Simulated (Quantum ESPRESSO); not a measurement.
# Resistivity of Rh from phonon scattering

Rh, cubic, space group Fm3̄m (No. 225), a = 3.755 Å. Computed with LDA in Quantum ESPRESSO: phonons by linear response on 4 × 4 × 4 wavevectors and couplings interpolated to a 40 × 40 × 40 mesh.

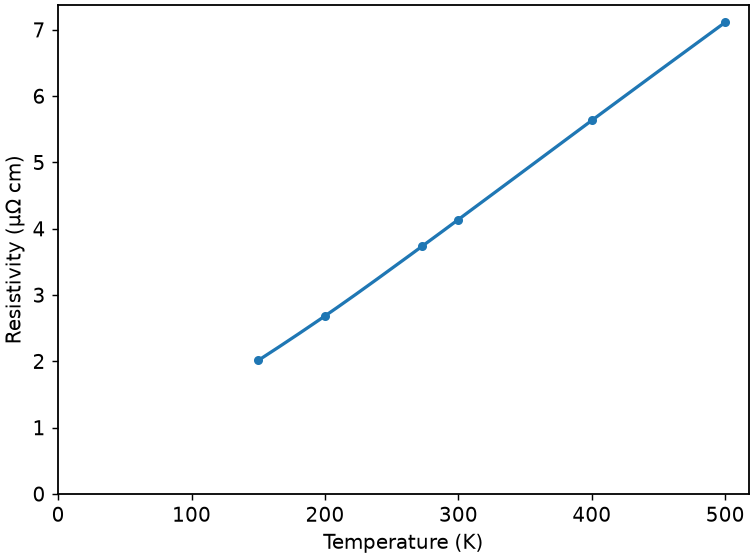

At 300 K scattering by phonons gives 4.14 μΩ cm. Above room temperature the resistivity rises as T to the power 1.06, almost in proportion to T. Impurities, defects and surfaces, which add to the resistivity of a real sample, are left out.

Measured cost of this study's runs, whether or not they are used above (LDA, Rh, 1 atom, cutoff 1197.3 eV), all on 4 MPI ranks of Arm Neoverse V2, shared host:

| program | run | k-mesh | q-mesh | fine q-mesh | dense mesh | wall time |
| --- | --- | --- | --- | --- | --- | --- |
| Quantum ESPRESSO's pw.x | SCF | 12×12×12 | – | – | – | 4 s |
| Quantum ESPRESSO's ph.x | phonons by linear response | 12×12×12 | 4×4×4 | – | – | 18 min |
| Quantum ESPRESSO's epw.x | resistivity from the Boltzmann equation | 8×8×8 | 4×4×4 | 20×20×20 | 40×40×40 | 24 min |

Each time is that of one step. Some steps read the files of earlier runs, which need not all be listed here.

[This study's Quantum ESPRESSO runs used version 7.5.]
